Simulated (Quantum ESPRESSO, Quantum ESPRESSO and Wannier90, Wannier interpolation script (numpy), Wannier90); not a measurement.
# MnRh: anomalous Hall and Nernst conductivities from Wannier functions

Wanted: a Wannier model of MnRh with spin–orbit coupling, checked against the run, and its Hall response.

Main program and level: Quantum ESPRESSO and Wannier90; PBE, plane waves, spinors with spin–orbit coupling; Wannier interpolation.

## Step 1: Starting point

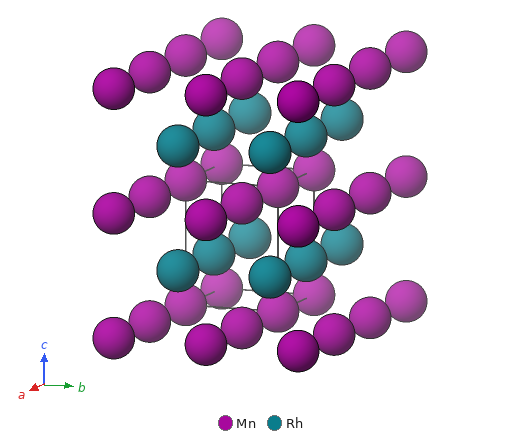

The cell as given, slightly off an axis (manganese purple, rhodium blue). 3×2×2 cells are drawn. Some periodic images of atoms are drawn too.

The cell is taken from the Crystallography Open Database. 

## Step 2: The state with spin–orbit coupling

Anomalous and spin Hall currents need spin–orbit coupling here, so the states are spinors from the start. The run fixes the density and the energy scale for the windows of the Wannier step. With the coupling on, the direction of the moments lowers the symmetry and decides which components may be finite.

Starting order: parallel moments, majority spin along (0.00, 0.00, 1.00).

scf.in reads:

```
&control
  calculation = 'scf', prefix = 'w', outdir = './tmp', pseudo_dir = './pseudo'
/
&system
  ibrav = 0, nat = 2, ntyp = 2
  ecutwfc = 82
  occupations = 'smearing', smearing = 'fd', degauss = 0.003675
  nbnd = 55
  noncolin = .true., lspinorb = .true.
  starting_magnetization(1) = 0.350, angle1(1) = 0.0000, angle2(1) = 0.0000
/
&electrons
  conv_thr = 1e-09, mixing_beta = 0.4, mixing_mode = 'plain', electron_maxstep = 100
/
CELL_PARAMETERS angstrom
 2.77892965 0.00000000 0.00000000
 0.00000000 2.77892965 0.00000000
 0.00000000 0.00000000 3.56000000
ATOMIC_SPECIES
 Mn 1.0 Mn.upf
 Rh 1.0 Rh.upf
ATOMIC_POSITIONS crystal
 Mn 0.00000000 0.00000000 0.00000000
 Rh 0.50000000 0.50000000 0.50000000
K_POINTS automatic
 8 8 6 0 0 0
```

The run is started by

```sh
> OMP_NUM_THREADS=1 mpirun -n 4 pw.x -nk 4 -in scf.in > scf.out
```

The program printed:

```text
[excerpt: banner, timings and solver notes left out]
Program PWSCF v.7.5 starts
     bravais-lattice index     =            0
     lattice parameter (alat)  =       5.2514  a.u.
     unit-cell volume          =     185.5247 (a.u.)^3
     number of atoms/cell      =            2
     number of atomic types    =            2
     number of electrons       =        32.00
     number of Kohn-Sham states=           55
     kinetic-energy cutoff     =      82.0000  Ry
     charge density cutoff     =     328.0000  Ry
     scf convergence threshold =      1.0E-09
     mixing beta               =       0.4000
     number of iterations used =            8  plain     mixing
     Exchange-correlation= PBE
                           (   1   4   3   4   0   0   0)
     Noncollinear calculation with spin-orbit
     celldm(1)=   5.251416  celldm(2)=   0.000000  celldm(3)=   0.000000
     celldm(4)=   0.000000  celldm(5)=   0.000000  celldm(6)=   0.000000
     crystal axes: (cart. coord. in units of alat)
               a(1) = (   1.000000   0.000000   0.000000 )
               a(2) = (   0.000000   1.000000   0.000000 )
               a(3) = (   0.000000   0.000000   1.281069 )
     reciprocal axes: (cart. coord. in units 2 pi/alat)
               b(1) = (  1.000000  0.000000  0.000000 )
               b(2) = (  0.000000  1.000000  0.000000 )
               b(3) = (  0.000000  0.000000  0.780598 )
     PseudoPot. # 1 for Mn read from file:
     ./pseudo/Mn.upf
     Pseudo is Norm-conserving + core correction, Zval = 15.0
     Generated using ONCVPSP code by D. R. Hamann
     PseudoPot. # 2 for Rh read from file:
     ./pseudo/Rh.upf
     Pseudo is Norm-conserving + core correction, Zval = 17.0
     Generated using ONCVPSP code by D. R. Hamann
     atomic species   valence    mass     pseudopotential
     Mn               15.00     1.00000     Mn( 1.00)
     Rh               17.00     1.00000     Rh( 1.00)
     16 Sym. Ops., with inversion, found
   Cartesian axes
     site n.     atom                  positions (alat units)
         1        Mn     tau(   1) = (   0.0000000   0.0000000   0.0000000  )
         2        Rh     tau(   2) = (   0.5000000   0.5000000   0.6405344  )
     number of k points=    60  Fermi-Dirac smearing, width (Ry)=  0.0037
                       cart. coord. in units 2pi/alat
        k(    1) = (   0.0000000   0.0000000   0.0000000), wk =   0.0026042
        k(    2) = (   0.0000000   0.0000000   0.1300997), wk =   0.0052083
[... cut ...]
    18.2953  18.3099  18.3115  18.3840  19.0591  19.9325  19.9426  20.0635
    20.1666  20.6545  21.8229  22.2427  22.5186  22.6756  23.6030  23.7245
    28.2831  28.7036  29.3631  29.9113  31.2482  31.6125  31.8359  32.0348
    32.1391  32.3547  33.2820  33.3389  40.7771  40.8422  41.3106
          k =-0.5000-0.5000 0.2602 (  2324 PWs)   bands (ev):
   -61.6786 -59.2539 -59.0958 -58.2524 -31.1309 -30.6301 -30.2230 -29.8638
   -29.8571 -27.2927 -26.8662 -26.5588 -26.0909 -25.9667 -25.9539 -25.8902
    14.1817  14.4167  14.8164  14.8710  14.8899  15.3142  15.4069  16.5757
    16.8884  16.9437  17.8123  18.2960  18.6479  18.8378  18.9191  19.7311
    19.9525  20.1715  21.4986  22.2455  24.8547  25.0403  25.8343  25.9916
    28.0314  28.1310  29.3125  29.4291  29.7615  29.9243  30.4402  30.6074
    30.7162  31.2191  31.2650  31.3065  42.7862  42.8289  43.1862
          k =-0.5000-0.5000-0.3903 (  2320 PWs)   bands (ev):
   -61.6785 -59.2538 -59.0957 -58.2523 -31.1296 -30.6317 -30.2090 -29.8718
   -29.8635 -27.2862 -26.8681 -26.5548 -26.0930 -25.9758 -25.9611 -25.8942
    14.5439  14.6219  15.2746  15.3360  15.3755  15.3971  15.4985  16.0766
    16.1054  17.4702  17.7187  18.2913  18.3487  18.4127  18.4946  18.6517
    19.9533  20.1752  21.3035  22.2462  27.0301  27.4262  27.6455  27.6551
    27.7021  27.7975  28.1600  28.2637  28.4672  28.4768  29.1684  29.3997
    30.4483  30.4765  30.5460  31.0205  44.6271  44.6418  44.9499
     the Fermi energy is    19.1381 ev
!    total energy              =    -452.38600026 Ry
     estimated scf accuracy    <          6.5E-10 Ry
     smearing contrib. (-TS)   =      -0.00146493 Ry
     internal energy E=F+TS    =    -452.38453533 Ry
     The total energy is F=E-TS. E is the sum of the following terms:
     one-electron contribution =    -141.93827538 Ry
     hartree contribution      =      91.39886841 Ry
     xc contribution           =     -74.52054251 Ry
     ewald contribution        =    -327.32458585 Ry
     total magnetization       =     0.00     0.00     3.60 Bohr mag/cell
     absolute magnetization    =     3.73 Bohr mag/cell
     convergence has been achieved in  13 iterations
     XML data file, charge density, pseudopotentials, collected wavefunctions
     Called by init_run:
     Called by electrons:
     Called by c_bands:
     Called by *egterg:
     Called by h_psi:
                                        0.00s GPU  (     693 calls)
     General routines
     Parallel routines
=------------------------------------------------------------------------------=
   JOB DONE.
=------------------------------------------------------------------------------=
=------------------------------------------------------------------------------=
   JOB DONE.
=------------------------------------------------------------------------------=
```

Wall time 53 s (4 MPI ranks of Intel Xeon Platinum 8488C (Sapphire Rapids), shared host); 3.5 min of CPU time.

Read from the output:

```yaml
fermi_energy: 19.14 eV
magnetization: 0, 0, 3.6 μB
absolute_magnetization: 3.73 μB
```

Spin moment in the sphere by atom:

```
atom  x (μB)  y (μB)  z (μB)  size
 Mn1    0.00    0.00    3.37  3.37
 Rh2    0.00    0.00    0.15  0.15
```

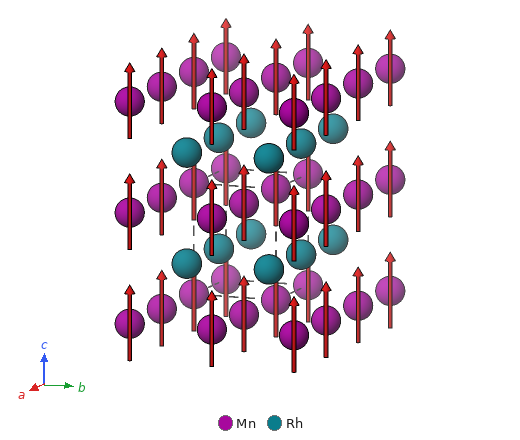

Spin moment in the sphere as arrows, the longest 3.37 μB. 3×2×2 cells are drawn. Some periodic images of atoms are drawn too.

The run ends ferromagnetic, in the typed pattern.

## Step 3: States along a path

A path that lies mostly off the mesh serves as the test of the interpolation.

bands.in reads:

```
&control
  calculation = 'bands', prefix = 'w', outdir = './tmp', pseudo_dir = './pseudo', verbosity = 'low'
/
&system
  ibrav = 0, nat = 2, ntyp = 2
  ecutwfc = 82
  occupations = 'smearing', smearing = 'fd', degauss = 0.003675
  nbnd = 55
  noncolin = .true., lspinorb = .true.
  starting_magnetization(1) = 0.350, angle1(1) = 0.0000, angle2(1) = 0.0000
/
&electrons
  conv_thr = 1e-09, mixing_beta = 0.4, mixing_mode = 'plain', electron_maxstep = 100, diago_full_acc = .true.
/
CELL_PARAMETERS angstrom
 2.77892965 0.00000000 0.00000000
 0.00000000 2.77892965 0.00000000
 0.00000000 0.00000000 3.56000000
ATOMIC_SPECIES
 Mn 1.0 Mn.upf
 Rh 1.0 Rh.upf
ATOMIC_POSITIONS crystal
 Mn 0.00000000 0.00000000 0.00000000
 Rh 0.50000000 0.50000000 0.50000000
K_POINTS crystal_b
6
 0.00000000 0.00000000 0.00000000 10
 0.00000000 0.50000000 0.00000000 10
 0.50000000 0.50000000 0.00000000 10
 0.00000000 0.00000000 0.00000000 10
 0.00000000 0.00000000 0.50000000 10
 0.00000000 0.50000000 0.50000000 10
```

The run is started by

```sh
> OMP_NUM_THREADS=1 mpirun -n 4 pw.x -nk 4 -in bands.in > bands.out
```

The program printed:

```text
[excerpt: banner, timings and solver notes left out]
[banner, memory and clock lines left out]
     bravais-lattice index     =            0
     lattice parameter (alat)  =       5.2514  a.u.
     unit-cell volume          =     185.5247 (a.u.)^3
     number of atoms/cell      =            2
     number of atomic types    =            2
     number of electrons       =        32.00
     number of Kohn-Sham states=           55
     kinetic-energy cutoff     =      82.0000  Ry
     charge density cutoff     =     328.0000  Ry
     Exchange-correlation= PBE
[...]
-61.6904 -59.2783 -59.1205 -58.2652 -31.0913 -30.6622 -30.1707 -29.8036
   -29.7896 -27.2444 -26.9084 -26.5111 -25.9953 -25.9693 -25.7794 -25.7541
    13.4369  13.9928  14.0406  14.7217  15.9906  16.0335  16.6625  16.8068
    16.9185  17.2885  17.6844  18.3311  18.9690  19.2495  19.3747  19.4003
    19.4891  19.6046  19.7621  19.9860  20.4734  21.6621  21.6974  21.9559
    26.1436  26.3650  27.1942  27.6030  35.5259  35.6445  35.6818  35.7130
    37.8545  38.8508  40.9104  41.0251  41.1324  41.5198  42.8415
     XML data file, pseudopotentials, collected wavefunctions
                                        0.00s GPU  (     487 calls)
                                        0.00s GPU  (     487 calls)
```

Wall time 25 s (4 MPI ranks).

## Step 4: States on the Wannier mesh

This interface needs every point of a uniform mesh, without symmetry, and many empty states for the outer window.

nscf.in reads:

```
&control
  calculation = 'nscf', prefix = 'w', outdir = './tmp', pseudo_dir = './pseudo', verbosity = 'low'
/
&system
  ibrav = 0, nat = 2, ntyp = 2
  ecutwfc = 82
  occupations = 'smearing', smearing = 'fd', degauss = 0.003675
  nbnd = 90
  noncolin = .true., lspinorb = .true.
  starting_magnetization(1) = 0.350, angle1(1) = 0.0000, angle2(1) = 0.0000
  nosym = .true., noinv = .true.
/
&electrons
  conv_thr = 1e-09, mixing_beta = 0.4, mixing_mode = 'plain', electron_maxstep = 100, diago_full_acc = .true.
/
CELL_PARAMETERS angstrom
 2.77892965 0.00000000 0.00000000
 0.00000000 2.77892965 0.00000000
 0.00000000 0.00000000 3.56000000
ATOMIC_SPECIES
 Mn 1.0 Mn.upf
 Rh 1.0 Rh.upf
ATOMIC_POSITIONS crystal
 Mn 0.00000000 0.00000000 0.00000000
 Rh 0.50000000 0.50000000 0.50000000
K_POINTS crystal
100
 0.0000000000 0.0000000000 0.0000000000 0.01000000
 0.0000000000 0.0000000000 0.2500000000 0.01000000
 0.0000000000 0.0000000000 0.5000000000 0.01000000
 ... (the rest of the uniform mesh)
```

The run is started by

```sh
> OMP_NUM_THREADS=1 mpirun -n 4 pw.x -nk 4 -in nscf.in > nscf.out
```

The program printed:

```text
[excerpt: banner, timings and solver notes left out]
[banner, memory and clock lines left out]
     bravais-lattice index     =            0
     lattice parameter (alat)  =       5.2514  a.u.
     unit-cell volume          =     185.5247 (a.u.)^3
     number of atoms/cell      =            2
     number of atomic types    =            2
     number of electrons       =        32.00
     number of Kohn-Sham states=           90
     kinetic-energy cutoff     =      82.0000  Ry
     charge density cutoff     =     328.0000  Ry
[...]
new r_m :   0.3936 (alat units)  2.0668 (a.u.) for type    2
     The potential is recalculated from file :
     ./tmp/w.save/charge-density
     Starting wfcs are   40 randomized atomic wfcs +   50 random wfcs
     Band Structure Calculation
     End of band structure calculation
     Number of k-points >= 100: set verbosity='high' to print the bands.
     the Fermi energy is    19.1431 ev
     (compare with:    19.1381 eV, computed in scf)
     XML data file, pseudopotentials, collected wavefunctions
                                        0.00s GPU  (     892 calls)
                                        0.00s GPU  (     892 calls)
```

Elapsed: 94 s, on 4 MPI ranks; 6.2 min of CPU time.

## Step 5: The interface to Wannier90

Overlaps between neighbouring points give spreads and the position operator; the spin matrices serve the spin current.

pw2wan.in reads:

```
&inputpp
  outdir = './tmp', prefix = 'w', seedname = 'w'
  write_mmn = .true., write_amn = .true., write_spn = .true., spn_formatted = .true.
/
```

The run is started by

```sh
> OMP_NUM_THREADS=1 mpirun -n 4 pw2wannier90.x -in pw2wan.in > pw2wannier90.out
```

The program printed:

```text
[excerpt: banner, timings and solver notes left out]
[banner, memory and clock lines left out]
     Reading nscf_save data
     ./tmp/w.save/
     IMPORTANT: XC functional enforced from input :
     Exchange-correlation= PBE
                           (   1   4   3   4   0   0   0)
     Any further DFT definition will be discarded
     Please, verify this is what you really want
     Reading collected, re-writing distributed wavefunctions
      Spin CASE ( non-collinear )
  Wannier mode is: standalone
  -----------------
  *** Reading nnkp
  -----------------
[...]
0.000000    0.000000    0.000000  1  1  1    1.000000
[... cut ...]
  *** Compute  A projections
  Number of local k points =      100
  AMN calculated
  ---------------
  *** Compute  M
  ---------------
  Number of local k points =      100
  MMN calculated
  ------------------
  *** Compute  Spin
  ------------------
  Number of local k points =      100
  SPIN calculated
  *** Orbital terms are not computed
  *** SHC terms are not computed
  ----------------
  *** Write bands
  ----------------
  *** Plot info is not printed
  *** Parity info is not printed
  ------------
  *** Stop pp
  ------------
     Internal routines:
     Internal routines:
```

Run time: 23 s. Hardware: 4 MPI ranks.

## Step 6: Wannier90

The subspace is chosen for smoothness across the zone with the frozen states kept; with no localisation steps the functions are the projections of the trial orbitals on that subspace.

w.win reads:

```
num_wann = 36
num_bands = 74
exclude_bands = 1-16
dis_win_max = 65.84
dis_froz_max = 22.14
dis_num_iter = 40
dis_conv_tol = 1e-7
dis_mix_ratio = 0.8
num_iter = 0
conv_tol = 1e-6
conv_window = 4
num_print_cycles = 50
guiding_centres = true
spinors = true
spn_formatted = true
write_u_matrices = true
begin projections
f=0.000000,0.000000,0.000000:s;p;d
f=0.500000,0.500000,0.500000:s;p;d
end projections
begin unit_cell_cart
ang
 2.77892965 0.00000000 0.00000000
 0.00000000 2.77892965 0.00000000
 0.00000000 0.00000000 3.56000000
end unit_cell_cart
begin atoms_frac
Mn 0.00000000 0.00000000 0.00000000
Rh 0.50000000 0.50000000 0.50000000
end atoms_frac
mp_grid = 5 5 4
begin kpoints
 0.0000000000 0.0000000000 0.0000000000
 0.0000000000 0.0000000000 0.2500000000
 0.0000000000 0.0000000000 0.5000000000
 ... (the rest of the uniform mesh)
end kpoints
```

The run is started by

```sh
> OMP_NUM_THREADS=1 mpirun -n 4 wannier90.x w > wannier90.out
```

The program printed:

```text
[excerpt: banners, tables of k-points and intermediate centres left out]
                                    SYSTEM
                                    ------
                              Lattice Vectors (Ang)
                    a_1     2.778930   0.000000   0.000000
                    a_2     0.000000   2.778930   0.000000
                    a_3     0.000000   0.000000   3.560000
                   Unit Cell Volume:      27.49192  (Ang^3)
                        Reciprocal-Space Vectors (Ang^-1)
                    b_1     2.261009   0.000000   0.000000
                    b_2     0.000000   2.261009   0.000000
                    b_3     0.000000   0.000000   1.764940
 *----------------------------------------------------------------------------*
 |   Site       Fractional Coordinate          Cartesian Coordinate (Ang)     |
 +----------------------------------------------------------------------------+
 | mn   1   0.00000   0.00000   0.00000   |    0.00000   0.00000   0.00000    |
 | rh   1   0.50000   0.50000   0.50000   |    1.38946   1.38946   1.78000    |
 *----------------------------------------------------------------------------*
                                ------------
                                K-POINT GRID
[... cut ...]
  WF centre and spread   18  ( -0.000000,  0.000000, -0.000000 )     0.61792624
  WF centre and spread   19  (  1.389465,  1.389465,  1.780000 )     1.92563013
  WF centre and spread   20  (  1.389465,  1.389465,  1.780000 )     1.92424325
  WF centre and spread   21  (  1.389465,  1.389465,  1.780000 )     2.00494702
  WF centre and spread   22  (  1.389465,  1.389465,  1.780000 )     2.02712980
  WF centre and spread   23  (  1.389465,  1.389465,  1.780000 )     1.90643496
  WF centre and spread   24  (  1.389465,  1.389465,  1.780000 )     1.91214411
  WF centre and spread   25  (  1.389465,  1.389465,  1.780000 )     1.90643496
  WF centre and spread   26  (  1.389465,  1.389465,  1.780000 )     1.91214411
  WF centre and spread   27  (  1.389465,  1.389465,  1.780000 )     0.78844332
  WF centre and spread   28  (  1.389465,  1.389465,  1.780000 )     0.77957402
  WF centre and spread   29  (  1.389465,  1.389465,  1.780000 )     0.76082002
  WF centre and spread   30  (  1.389465,  1.389465,  1.780000 )     0.75015439
  WF centre and spread   31  (  1.389465,  1.389465,  1.780000 )     0.76082002
  WF centre and spread   32  (  1.389465,  1.389465,  1.780000 )     0.75015439
  WF centre and spread   33  (  1.389465,  1.389465,  1.780000 )     0.74638893
  WF centre and spread   34  (  1.389465,  1.389465,  1.780000 )     0.74562977
  WF centre and spread   35  (  1.389465,  1.389465,  1.780000 )     0.77449883
  WF centre and spread   36  (  1.389465,  1.389465,  1.780000 )     0.76750274
  Sum of centres and spreads ( 25.010367, 25.010367, 32.040000 )    42.09060105
         Spreads (Ang^2)       Omega I      =    23.913568224
        ================       Omega D      =     0.000031659
                               Omega OD     =    18.177001168
    Final Spread (Ang^2)       Omega Total  =    42.090601051
 Writing checkpoint file w.chk... done
 *---------------------------------------------------------------------------*
 |                               PLOTTING                                    |
 *---------------------------------------------------------------------------*
 *===========================================================================*
 *===========================================================================*
 All done: wannier90 exiting
```

Hardware: 4 MPI ranks.

Wannier90's subspace iteration was stopped at its cap, which is common practice; the check of the interpolation is the first test of the model.

Numbers from this step:

- gauge-invariant spread: 23.91 Å²
- diagonal spread: 3.17e-5 Å²
- off-diagonal spread: 18.18 Å²
- total spread: 42.09 Å²

[end of part 1 of 4]

[Logs and program files are shortened in this print: banners, set-up blocks, solver, clock and traceback lines can be left out without a mark of their own.]

[Logs are printed without paths, hosts, clocks, repeated set-up lines and the standing remarks that a program may print on its own settings, such as how far it seeks lower states.]

[Hosts, paths, dates, database ids (printed as entryN), source tags and the programs' standing remarks are cut or masked in the printed files.]

[Where a cell is said to come from a database of computed structures, the database is the Materials Project.]

[Lattice constants of own cells that a recipe calls measured were typed without a cited source.]
